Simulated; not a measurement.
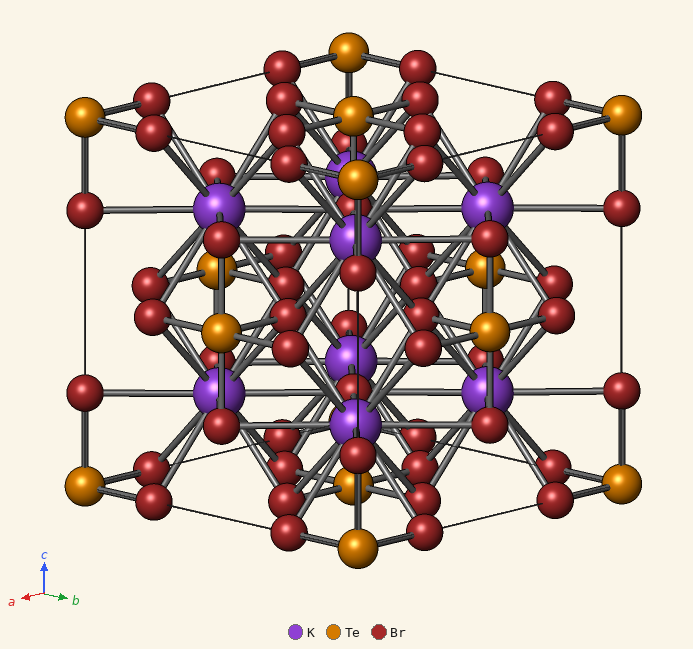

A ball-and-stick rendering, viewed from a general direction. The frame is the conventional unit cell; atoms at its boundary are shown with their periodic copies.

Cell constants: a = 10.780 Å, b = 10.780 Å, c = 10.780 Å, α = 90.00°, β = 90.00°, γ = 90.00°.

The composition is K2TeBr6.

**What lattice type does the structure have?**

Face-centred cubic.

**What is Br bonded to?**

Four K and one Te in a distorted square pyramidal arrangement (about 3.8 Å to K, 2.7 Å to Te).

**How do the bonded atoms link up through the crystal?**

With all bonds counted the structure is a three-dimensional framework. Leaving out the bonds to K, what remains is separate TeBr6 groups.

Origin of the cell: a structure as deposited in the Crystallography Open Database. Earlier steps of the study may have refined or changed the cell and positions. It went into a calculation with the program.

Run time: the run behind this (9 atoms in its input) took 2.9 min on one thread of Arm Neoverse V1. The host was shared, so the time is rough. The program was a development build.
